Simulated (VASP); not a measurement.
# How the atoms of EuCd₂P₂ vibrate

EuCd₂P₂, trigonal, space group P3̄m1 (No. 164); a = 4.280 Å and c = 6.907 Å. The arrows show how the atoms move in two of the vibrations at the zone centre; half a period later all arrows turn round. Modes computed with PBEsol in VASP, at the computed lattice constants.

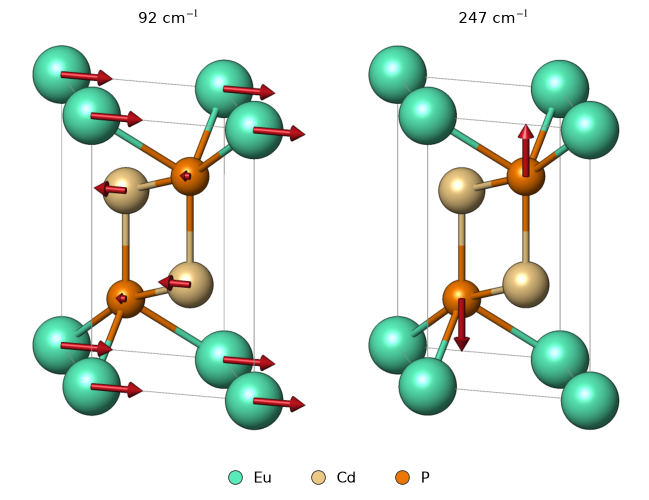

The mode at 92 cm⁻¹ is twofold, so the motion can also point elsewhere; in it Eu has 62 % of the kinetic energy. The mode at 247 cm⁻¹: P has 99 % of the kinetic energy.

The run is spin-polarised.

Run time: 15 min on 8 MPI ranks of Intel Xeon 6975P-C (Granite Rapids), shared host (VASP, finite displacements, PBEsol, spin-polarised, EuCd2P2, 5 atoms, k-mesh 9×9×6, cutoff 450 eV).
